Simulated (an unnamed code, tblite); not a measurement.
# Cr tetrapyrazinoporphyrazine (C₂₄H₈CrN₁₆): spin-state energies by level

Is the quintet the ground state of Cr tetrapyrazinoporphyrazine (C₂₄H₈CrN₁₆)? Other spin states are computed and compared level by level.

Method: as each input shows; program: unnamed code, Gaussian basis.

Levels to be run: triplet, relaxed (GFN1-xTB, GFN2-xTB, PBE0-D4/def2-SVP, PBE-D4/def2-SVP, r2SCAN-D4/def2-SVP, B2PLYP/def2-SVP, PBE-QIDH/def2-SVP, HF/def2-SVP, PBE+5HF/def2-SVP, PBE+10HF/def2-SVP, PBE+15HF/def2-SVP, PBE+35HF/def2-SVP, PBE+50HF/def2-SVP, HF/STO-3G); the quintet's energies come from earlier runs.

### 1 The relaxed structure

The quintet was relaxed beforehand with r2SCAN-D4/def2-SVP.

49 atoms, charge 0, spin multiplicity 5.

Atoms are counted from 1 here; the program's logs count them from 0.

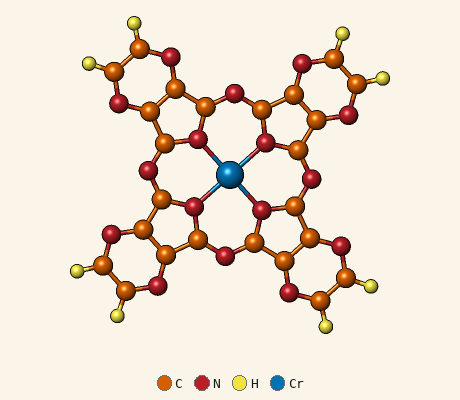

The geometry (carbon orange, nitrogen red, hydrogen yellow, chromium blue).

Formally the metal is d4. No spin-orbit coupling is included.

### 2 Relaxing the triplet

The input, in.yaml:

```yaml
crystal:
  periodic: [false, false, false]
  atoms:
    - {symbol: C, position_ang: [0.695308, 6.407959, 0.016575]}
    - {symbol: C, position_ang: [-0.720310, 6.405481, 0.020214]}
    - {symbol: N, position_ang: [-1.449449, 5.288936, 0.018908]}
    - {symbol: C, position_ang: [-0.714171, 4.176784, 0.015478]}
    - {symbol: C, position_ang: [0.697009, 4.179247, 0.013998]}
    - {symbol: N, position_ang: [1.428339, 5.293977, 0.013562]}
    - {symbol: C, position_ang: [1.123931, 2.781897, 0.008818]}
    - {symbol: N, position_ang: [2.385480, 2.395798, 0.004124]}
    - {symbol: C, position_ang: [2.775804, 1.135592, -0.000759]}
    - {symbol: N, position_ang: [1.984042, 0.004167, 0.002189]}
    - {symbol: C, position_ang: [2.779553, -1.124436, -0.002493]}
    - {symbol: N, position_ang: [2.393513, -2.386045, -0.000298]}
    - {symbol: C, position_ang: [1.133340, -2.776351, 0.003577]}
    - {symbol: N, position_ang: [0.001761, -1.984787, 0.002393]}
    - {symbol: C, position_ang: [-1.126896, -2.780428, 0.003597]}
    - {symbol: N, position_ang: [-2.388418, -2.394345, 0.000169]}
    - {symbol: C, position_ang: [-2.778707, -1.134085, -0.001800]}
    - {symbol: N, position_ang: [-1.986986, -0.002731, 0.002178]}
    - {symbol: C, position_ang: [-2.782485, 1.126064, 0.000828]}
    - {symbol: N, position_ang: [-2.396391, 2.387552, 0.006387]}
    - {symbol: C, position_ang: [-1.136165, 2.777932, 0.010357]}
    - {symbol: N, position_ang: [-0.004732, 1.986306, 0.007648]}
    - {symbol: C, position_ang: [-4.179870, 0.699229, -0.006333]}
    - {symbol: N, position_ang: [-5.294411, 1.430784, -0.013061]}
    - {symbol: C, position_ang: [-6.408479, 0.697889, -0.019091]}
    - {symbol: C, position_ang: [-6.406190, -0.717731, -0.018216]}
    - {symbol: N, position_ang: [-5.289780, -1.447045, -0.013461]}
    - {symbol: C, position_ang: [-4.177528, -0.711966, -0.007689]}
    - {symbol: C, position_ang: [-0.699930, -4.177878, 0.008551]}
    - {symbol: N, position_ang: [-1.430948, -5.292667, 0.014323]}
    - {symbol: C, position_ang: [-0.697637, -6.406603, 0.020617]}
    - {symbol: C, position_ang: [0.717842, -6.403880, 0.020877]}
    - {symbol: N, position_ang: [1.446766, -5.287093, 0.014844]}
    - {symbol: C, position_ang: [0.711364, -4.175209, 0.008735]}
    - {symbol: C, position_ang: [4.176897, -0.697722, -0.010741]}
    - {symbol: N, position_ang: [5.291259, -1.429574, -0.015954]}
    - {symbol: C, position_ang: [6.405318, -0.696643, -0.023246]}
    - {symbol: C, position_ang: [6.403076, 0.719004, -0.026549]}
    - {symbol: N, position_ang: [5.286894, 1.448669, -0.018729]}
    - {symbol: C, position_ang: [4.174650, 0.713501, -0.010102]}
    - {symbol: H, position_ang: [1.236086, 7.362291, 0.016101]}
    - {symbol: H, position_ang: [-1.264504, 7.357850, 0.023278]}
    - {symbol: H, position_ang: [-7.362805, 1.238577, -0.025369]}
    - {symbol: H, position_ang: [-7.358808, -1.261534, -0.022630]}
    - {symbol: H, position_ang: [-1.238296, -7.360911, 0.026206]}
    - {symbol: H, position_ang: [1.261983, -7.356248, 0.026840]}
    - {symbol: H, position_ang: [7.359905, -1.236975, -0.027398]}
    - {symbol: H, position_ang: [7.355994, 1.262213, -0.035285]}
    - {symbol: Cr, position_ang: [-0.001521, 0.000691, 0.004536]}
basis:
  gaussian: {orbitals: def2-SVP, fitting: {mean_field: def2-universal-jkfit}}
magnetization: {spin_polarized: true, initial_magnetization: 2}
hamiltonian: {xc: r2scan, dispersion: d4}
scf: {lower_state_search: "off"}
output: {orbitals: {seedname: orbitals}}
relax: {f_tol: 0.03, max_steps: 70}
```

Command:

```
> dft run in.yaml --threads 2 --pin off --events-out ev --progress --plain --max-ram 31744MiB --backend cuda --devices 0, --max-vram 18GiB
```

Log:

```text
Functional definition: r2SCAN
  name "r2SCAN"
  cite "Furness, Kaplan, Ning, Perdew & Sun, J. Phys. Chem. Lett. 11, 8208 (2020) doi:10.1021/acs.jpclett.0c02405"
  cite "Furness, Kaplan, Ning, Perdew & Sun, J. Phys. Chem. Lett. 11, 9248 (2020) doi:10.1021/acs.jpclett.0c03077"
  parent r2scan
  parameter k0 = 0.174
  parameter k1 = 0.065
  parameter a1 = 4.9479
  exchange = r2scan_x(k0 = k0, k1 = k1, a1 = a1)
  correlation = r2scan_c
these checks for a lower state are left out or cut short: stability, starts, cluster_reference, orbital_swaps, neighbouring_geometries, increment
3440 factors; integrals over basis functions are off by at most 2.0e-1 eV
mean field evaluation 1: about -77185.8737 eV, gradient 7.6e1 eV
mean field evaluation 2: about -77095.2659 eV, gradient 1.7e2 eV
mean field evaluation 4: about -77006.0491 eV, gradient 2.0e2 eV
mean field evaluation 8: about -77212.7786 eV, gradient 4.6e-1 eV
mean field evaluation 16: about -77214.3478 eV, gradient 9.1e-3 eV
mean field -77214.34780761 eV, -2837.5749441650 hartree, gradient 7.5e-6 eV, S^2 3.017873; 0 other end points of the search recorded, 0 dependent functions left out
the calculation of the forces begins
reference -77214.34784339 eV, -2837.5749454799 hartree; 145, 143 occupied and 486, 488 virtual orbitals, 3440 factors
relax step   1: F+E_penalty+E_count = -77215.18301444 eV  Δ(F+E_penalty+E_count) = +0.000e0 eV  max|allowed force component| = 1.835e-1 eV/Å  Δτ_max = 0.0000 Å  (114 SCF iters, accepted)
these checks for a lower state are left out or cut short: stability, starts, cluster_reference, orbital_swaps, neighbouring_geometries, increment
3440 factors; integrals over basis functions are off by at most 2.0e-1 eV
mean field evaluation 32: about -77214.3489 eV, gradient 1.8e-6 eV
mean field -77214.34893406 eV, -2837.5749855613 hartree, gradient 2.4e-6 eV, S^2 3.018202; 0 other end points of the search recorded, 0 dependent functions left out
the calculation of the forces begins
reference -77214.34896983 eV, -2837.5749868757 hartree; 145, 143 occupied and 486, 488 virtual orbitals, 3440 factors
relax step   2: F+E_penalty+E_count = -77215.18469963 eV  Δ(F+E_penalty+E_count) = -1.685e-3 eV  max|allowed force component| = 8.801e-2 eV/Å  Δτ_max = 0.0046 Å  (44 SCF iters, accepted)
these checks for a lower state are left out or cut short: stability, starts, cluster_reference, orbital_swaps, neighbouring_geometries, increment
3440 factors; integrals over basis functions are off by at most 2.0e-1 eV
mean field -77214.34898400 eV, -2837.5749873966 hartree, gradient 5.1e-6 eV, S^2 3.018529; 0 other end points of the search recorded, 0 dependent functions left out
the calculation of the forces begins
reference -77214.34901976 eV, -2837.5749887106 hartree; 145, 143 occupied and 486, 488 virtual orbitals, 3440 factors
relax step   3: F+E_penalty+E_count = -77215.18515129 eV  Δ(F+E_penalty+E_count) = -4.517e-4 eV  max|allowed force component| = 1.325e-2 eV/Å  Δτ_max = 0.0052 Å  (38 SCF iters, accepted)
Total energy: -77215.18518705 eV, -2837.6057172916 hartree
Atom 0 at     0.695513     6.404218     0.016059 Å, force     0.000946    -0.000524     0.007907 eV/Å
Atom 1 at    -0.720207     6.401788     0.017958 Å, force    -0.000978    -0.000499    -0.009409 eV/Å
Atom 2 at    -1.449377     5.285256     0.014966 Å, force    -0.002545     0.002229     0.002288 eV/Å
Atom 3 at    -0.713921     4.173173     0.011141 Å, force     0.003833    -0.005189     0.000001 eV/Å
Atom 4 at     0.696862     4.175591     0.009965 Å, force    -0.003815    -0.005205    -0.000508 eV/Å
Atom 5 at     1.428504     5.290193     0.012451 Å, force     0.002538     0.002151    -0.002272 eV/Å
Atom 6 at     1.123278     2.778981     0.005208 Å, force     0.000663     0.005180     0.000542 eV/Å
Atom 7 at     2.384400     2.394692     0.001125 Å, force     0.002405     0.002678     0.000076 eV/Å
Atom 8 at     2.772983     1.134895    -0.002080 Å, force     0.005171     0.000209     0.000629 eV/Å
Atom 9 at     1.977845     0.004109     0.000824 Å, force    -0.000068     0.000568     0.001181 eV/Å
Atom 10 at     2.776804    -1.123934    -0.002093 Å, force     0.005580    -0.001412    -0.004225 eV/Å
Atom 11 at     2.392533    -2.385073     0.000718 Å, force     0.002492    -0.001933     0.000132 eV/Å
Atom 12 at     1.132733    -2.773647     0.003969 Å, force     0.000309    -0.005665     0.002574 eV/Å
Atom 13 at     0.001936    -1.978542     0.002451 Å, force     0.000257     0.000039    -0.001073 eV/Å
Atom 14 at    -1.126115    -2.777530     0.004274 Å, force    -0.000572    -0.005490     0.001935 eV/Å
Atom 15 at    -2.387236    -2.393247     0.001636 Å, force    -0.002536    -0.002324     0.000045 eV/Å
Atom 16 at    -2.775813    -1.133431    -0.000469 Å, force    -0.005437    -0.000899    -0.002333 eV/Å
Atom 17 at    -1.980689    -0.002664     0.002508 Å, force    -0.000040     0.000367     0.000383 eV/Å
Atom 18 at    -2.779665     1.125413     0.000945 Å, force    -0.005114     0.000154     0.000492 eV/Å
Atom 19 at    -2.395368     2.386522     0.004361 Å, force    -0.002402     0.002720    -0.000043 eV/Å
Atom 20 at    -1.135561     2.775114     0.006971 Å, force    -0.000819     0.005241    -0.000910 eV/Å
Atom 21 at    -0.004782     1.979998     0.004434 Å, force     0.000091    -0.000030    -0.000646 eV/Å
Atom 22 at    -4.176273     0.699002    -0.004836 Å, force     0.005281    -0.003538     0.000713 eV/Å
Atom 23 at    -5.290852     1.430673    -0.009214 Å, force    -0.002162     0.002412    -0.001928 eV/Å
Atom 24 at    -6.404878     0.697699    -0.015075 Å, force     0.000361     0.000846     0.004148 eV/Å
Atom 25 at    -6.402473    -0.718025    -0.015717 Å, force     0.000512    -0.000792    -0.008205 eV/Å
Atom 26 at    -5.285961    -1.447217    -0.011535 Å, force    -0.002122    -0.002499     0.002858 eV/Å
Atom 27 at    -4.173872    -0.711777    -0.005962 Å, force     0.005286     0.003725     0.001571 eV/Å
Atom 28 at    -0.699686    -4.174152     0.009137 Å, force     0.004277     0.005680    -0.000850 eV/Å
Atom 29 at    -1.431295    -5.288753     0.013538 Å, force    -0.002481    -0.002713    -0.000022 eV/Å
Atom 30 at    -0.698270    -6.402774     0.017980 Å, force    -0.001933     0.000802     0.000396 eV/Å
Atom 31 at     0.717431    -6.400324     0.017812 Å, force     0.001734     0.000858     0.004075 eV/Å
Atom 32 at     1.446585    -5.283767     0.013477 Å, force     0.002367    -0.002843    -0.001456 eV/Å
Atom 33 at     0.711105    -4.171718     0.009103 Å, force    -0.004052     0.005781    -0.001478 eV/Å
Atom 34 at     4.173413    -0.697548    -0.009136 Å, force    -0.005340     0.003226     0.001062 eV/Å
Atom 35 at     5.287967    -1.429256    -0.015451 Å, force     0.001951    -0.002045     0.005248 eV/Å
Atom 36 at     6.401989    -0.696285    -0.021010 Å, force    -0.000201    -0.000518    -0.013251 eV/Å
Atom 37 at     6.399603     0.719448    -0.021722 Å, force    -0.000040     0.000541     0.011192 eV/Å
Atom 38 at     5.283129     1.448664    -0.014913 Å, force     0.001746     0.002372    -0.004013 eV/Å
Atom 39 at     4.171029     0.713226    -0.008931 Å, force    -0.005021    -0.003314     0.000541 eV/Å
Atom 40 at     1.236970     7.358191     0.018769 Å, force    -0.000220    -0.000159    -0.001757 eV/Å
Atom 41 at    -1.264932     7.353899     0.020335 Å, force     0.000242    -0.000151     0.002855 eV/Å
Atom 42 at    -7.358843     1.239166    -0.019327 Å, force     0.000255    -0.000243     0.000336 eV/Å
Atom 43 at    -7.354584    -1.262720    -0.021530 Å, force     0.000090     0.000149     0.002885 eV/Å
Atom 44 at    -1.239745    -7.356734     0.022397 Å, force     0.000448     0.000169    -0.001234 eV/Å
Atom 45 at     1.262201    -7.352400     0.022436 Å, force    -0.000359     0.000069    -0.002020 eV/Å
Atom 46 at     7.355954    -1.237722    -0.027580 Å, force    -0.000204     0.000014     0.003560 eV/Å
Atom 47 at     7.351751     1.264098    -0.026656 Å, force    -0.000338    -0.000098    -0.001674 eV/Å
Atom 48 at    -0.001422     0.000732     0.002995 Å, force    -0.000037    -0.000097    -0.000316 eV/Å
Dipole moment:     0.000011    -0.000038    -0.000705 e Å
Checks for a lower state left out: stability, starts, cluster_reference, orbital_swaps, neighbouring_geometries, increment
```

It took 43 s on 1 × H100 (card shared with other runs) with 2 threads of AMD EPYC 7R13, shared host.

Step by step:

| step | energy from step 1 (eV) | largest force component (eV/Å) |
| --- | --- | --- |
| 1 | 0.0000 | 0.1835 |
| 2 | -0.0017 | 0.0880 |
| 3 | -0.0021 | 0.0133 |

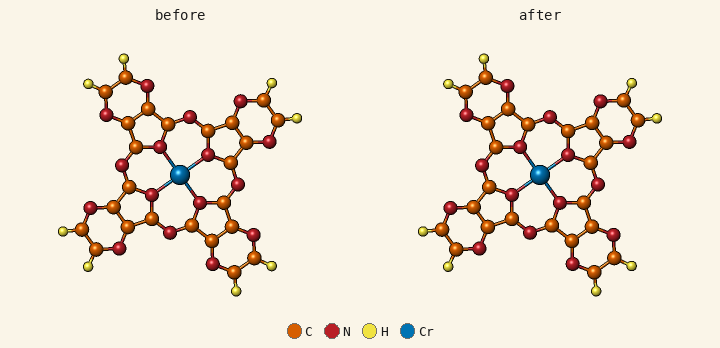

The geometry before (left) and after (right).

Close pairs (by a distance rule), those that changed most:

| bond | before (Å) | after (Å) | change (Å) |
| --- | --- | --- | --- |
| N22–Cr49 | 1.986 | 1.979 | -0.006 |
| N10–Cr49 | 1.986 | 1.979 | -0.006 |
| N14–Cr49 | 1.985 | 1.979 | -0.006 |
| N18–Cr49 | 1.985 | 1.979 | -0.006 |
| N10–C11 | 1.381 | 1.382 | +0.002 |
| C17–N18 | 1.381 | 1.382 | +0.001 |
| C21–N22 | 1.381 | 1.382 | +0.001 |
| C7–N22 | 1.381 | 1.382 | +0.001 |

### 3 Triplet, first pass, PBE0-D4/def2-SVP

start.molden holds the orbitals of an earlier run on this state, given as this run's starting guess.

The input, in.yaml:

```yaml
crystal:
  periodic: [false, false, false]
  atoms:
    - {symbol: C, position_ang: [0.695513, 6.404218, 0.016059]}
    - {symbol: C, position_ang: [-0.720207, 6.401788, 0.017958]}
    - {symbol: N, position_ang: [-1.449377, 5.285256, 0.014966]}
    - {symbol: C, position_ang: [-0.713921, 4.173173, 0.011141]}
    - {symbol: C, position_ang: [0.696862, 4.175591, 0.009965]}
    - {symbol: N, position_ang: [1.428504, 5.290193, 0.012451]}
    - {symbol: C, position_ang: [1.123278, 2.778981, 0.005208]}
    - {symbol: N, position_ang: [2.384400, 2.394692, 0.001125]}
    - {symbol: C, position_ang: [2.772983, 1.134895, -0.002080]}
    - {symbol: N, position_ang: [1.977845, 0.004109, 0.000824]}
    - {symbol: C, position_ang: [2.776804, -1.123934, -0.002093]}
    - {symbol: N, position_ang: [2.392533, -2.385073, 0.000718]}
    - {symbol: C, position_ang: [1.132733, -2.773647, 0.003969]}
    - {symbol: N, position_ang: [0.001936, -1.978542, 0.002451]}
    - {symbol: C, position_ang: [-1.126115, -2.777530, 0.004274]}
    - {symbol: N, position_ang: [-2.387236, -2.393247, 0.001636]}
    - {symbol: C, position_ang: [-2.775813, -1.133431, -0.000469]}
    - {symbol: N, position_ang: [-1.980689, -0.002664, 0.002508]}
    - {symbol: C, position_ang: [-2.779665, 1.125413, 0.000945]}
    - {symbol: N, position_ang: [-2.395368, 2.386522, 0.004361]}
    - {symbol: C, position_ang: [-1.135561, 2.775114, 0.006971]}
    - {symbol: N, position_ang: [-0.004782, 1.979998, 0.004434]}
    - {symbol: C, position_ang: [-4.176273, 0.699002, -0.004836]}
    - {symbol: N, position_ang: [-5.290852, 1.430673, -0.009214]}
    - {symbol: C, position_ang: [-6.404878, 0.697699, -0.015075]}
    - {symbol: C, position_ang: [-6.402473, -0.718025, -0.015717]}
    - {symbol: N, position_ang: [-5.285961, -1.447217, -0.011535]}
    - {symbol: C, position_ang: [-4.173872, -0.711777, -0.005962]}
    - {symbol: C, position_ang: [-0.699686, -4.174152, 0.009137]}
    - {symbol: N, position_ang: [-1.431295, -5.288753, 0.013538]}
    - {symbol: C, position_ang: [-0.698270, -6.402774, 0.017980]}
    - {symbol: C, position_ang: [0.717431, -6.400324, 0.017812]}
    - {symbol: N, position_ang: [1.446585, -5.283767, 0.013477]}
    - {symbol: C, position_ang: [0.711105, -4.171718, 0.009103]}
    - {symbol: C, position_ang: [4.173413, -0.697548, -0.009136]}
    - {symbol: N, position_ang: [5.287967, -1.429256, -0.015451]}
    - {symbol: C, position_ang: [6.401989, -0.696285, -0.021010]}
    - {symbol: C, position_ang: [6.399603, 0.719448, -0.021722]}
    - {symbol: N, position_ang: [5.283129, 1.448664, -0.014913]}
    - {symbol: C, position_ang: [4.171029, 0.713226, -0.008931]}
    - {symbol: H, position_ang: [1.236970, 7.358191, 0.018769]}
    - {symbol: H, position_ang: [-1.264932, 7.353899, 0.020335]}
    - {symbol: H, position_ang: [-7.358843, 1.239166, -0.019327]}
    - {symbol: H, position_ang: [-7.354584, -1.262720, -0.021530]}
    - {symbol: H, position_ang: [-1.239745, -7.356734, 0.022397]}
    - {symbol: H, position_ang: [1.262201, -7.352400, 0.022436]}
    - {symbol: H, position_ang: [7.355954, -1.237722, -0.027580]}
    - {symbol: H, position_ang: [7.351751, 1.264098, -0.026656]}
    - {symbol: Cr, position_ang: [-0.001422, 0.000732, 0.002995]}
basis:
  gaussian: {orbitals: def2-SVP, fitting: {mean_field: def2-universal-jkfit}, initial_orbitals: start.molden}
magnetization: {spin_polarized: true, initial_magnetization: 2}
hamiltonian: {xc: pbe0, dispersion: d4}
output: {orbitals: {seedname: orbitals}}
```

The command is unchanged.

Log, cut to the lines that bear on the results:

```text
Functional definition: PBE0
  name "PBE0"
  cite "Adamo & Barone, J. Chem. Phys. 110, 6158 (1999) doi:10.1063/1.478522"
  cite "Perdew, Burke & Ernzerhof, Phys. Rev. Lett. 77, 3865 (1996) doi:10.1103/PhysRevLett.77.3865"
  parent pbe
[...]
3440 factors; integrals over basis functions are off by at most 2.0e-1 eV
[...]
mean field -77179.91827781 eV, -2836.3096822820 hartree, gradient 5.1e-6 eV, S^2 3.003167; 10 other end points of the search recorded, 0 dependent functions left out
reference -77179.91835330 eV, -2836.3096850562 hartree; 145, 143 occupied and 486, 488 virtual orbitals, 3440 factors
Total energy: -77182.34825594 eV, -2836.3989823313 hartree
```

Wall time 2.5 min (1 × H100 (card shared with other runs) with 2 threads of AMD EPYC 7R13, shared host).

HOMO -6.27 eV, LUMO -3.85 eV (over both spins); ⟨S²⟩ 3.003 (pure: 2.00). Doubts: spin contamination.

### 4 Triplet, GFN1-xTB

Tight binding, by tblite at 300 K electronic temperature and without a spin-polarisation term:

```python
tblite.interface.Calculator('GFN1-xTB', numbers, positions, charge=0, uhf=2).singlepoint()
```

Energy -2935.9766 eV.

### 5 Triplet, GFN2-xTB

Tight binding, by tblite at 300 K electronic temperature and without a spin-polarisation term:

```python
tblite.interface.Calculator('GFN2-xTB', numbers, positions, charge=0, uhf=2).singlepoint()
```

Energy -2840.9154 eV.

### 6 Triplet, PBE0-D4/def2-SVP

Changes to in.yaml since step 3:

```diff
@@ -56,2 +56,3 @@
 hamiltonian: {xc: pbe0, dispersion: d4}
+scf: {omitted_lower_state_checks: [starts]}
 output: {orbitals: {seedname: orbitals}}
```

The command is unchanged.

Log:

```text
Functional definition: PBE0
  name "PBE0"
  cite "Adamo & Barone, J. Chem. Phys. 110, 6158 (1999) doi:10.1063/1.478522"
  cite "Perdew, Burke & Ernzerhof, Phys. Rev. Lett. 77, 3865 (1996) doi:10.1103/PhysRevLett.77.3865"
  parent pbe
  parameter a = 0.25
  parameter kappa = 0.804
  parameter beta = 0.06672455060314922
  exchange = (1 - a)*pbe_x(kappa = kappa, mu = beta*pi^2/3) + a*exact_x
  correlation = pbe_c(beta = beta)
these checks for a lower state are left out or cut short: starts
3440 factors; integrals over basis functions are off by at most 2.0e-1 eV
mean field evaluation 1: about -77179.9139 eV, gradient 2.2e-1 eV
mean field evaluation 2: about -77179.9183 eV, gradient 5.1e-6 eV
mean field -77179.91827781 eV, -2836.3096822820 hartree, gradient 5.1e-6 eV, S^2 3.003167; 0 other end points of the search recorded, 0 dependent functions left out
reference -77179.91835330 eV, -2836.3096850562 hartree; 145, 143 occupied and 486, 488 virtual orbitals, 3440 factors
Total energy: -77182.34825594 eV, -2836.3989823313 hartree
Checks for a lower state left out: starts
```

Run time: 13 s. Hardware: 1 × H100 (card shared with other runs) with 2 threads of AMD EPYC 7R13, shared host.

Report: HOMO -6.27 eV, LUMO -3.85 eV (over both spins); ⟨S²⟩ 3.003 (pure: 2.00). Doubts: spin contamination.

### 7 Triplet, PBE-D4/def2-SVP

Changes to in.yaml since step 6:

```diff
@@ -55,3 +55,3 @@
 magnetization: {spin_polarized: true, initial_magnetization: 2}
-hamiltonian: {xc: pbe0, dispersion: d4}
+hamiltonian: {xc: pbe, dispersion: d4}
 scf: {omitted_lower_state_checks: [starts]}
```

Same command.

Log:

```text
Functional definition: PBE
  name "PBE"
  cite "Perdew, Burke & Ernzerhof, Phys. Rev. Lett. 77, 3865 (1996) doi:10.1103/PhysRevLett.77.3865"
  parent pbe
  parameter kappa = 0.804
  parameter beta = 0.06672455060314922
  exchange = pbe_x(kappa = kappa, mu = beta*pi^2/3)
  correlation = pbe_c(beta = beta)
these checks for a lower state are left out or cut short: starts
3440 factors; integrals over basis functions are off by at most 2.0e-1 eV
mean field evaluation 1: about -77178.8688 eV, gradient 1.3e1 eV
mean field evaluation 2: about -77179.6280 eV, gradient 8.1e-1 eV
mean field evaluation 4: about -77179.6815 eV, gradient 3.8e-1 eV
mean field evaluation 8: about -77179.7064 eV, gradient 1.0e-1 eV
mean field evaluation 16: about -77179.7067 eV, gradient 8.7e-5 eV
mean field -77179.70673913 eV, -2836.3019083788 hartree, gradient 8.5e-6 eV, S^2 3.013310; 0 other end points of the search recorded, 0 dependent functions left out
reference -77179.70683739 eV, -2836.3019119900 hartree; 145, 143 occupied and 486, 488 virtual orbitals, 3440 factors
Total energy: -77182.50956769 eV, -2836.4049104285 hartree
Checks for a lower state left out: starts
```

Run time: 15 s. Hardware: 1 × H100 (card shared with other runs) with 2 threads of AMD EPYC 7R13, shared host.

HOMO -5.11 eV, LUMO -5.07 eV (over both spins); ⟨S²⟩ 3.013 (pure: 2.00). Doubts: spin contamination.

(Part 1 of 2 ends here.)
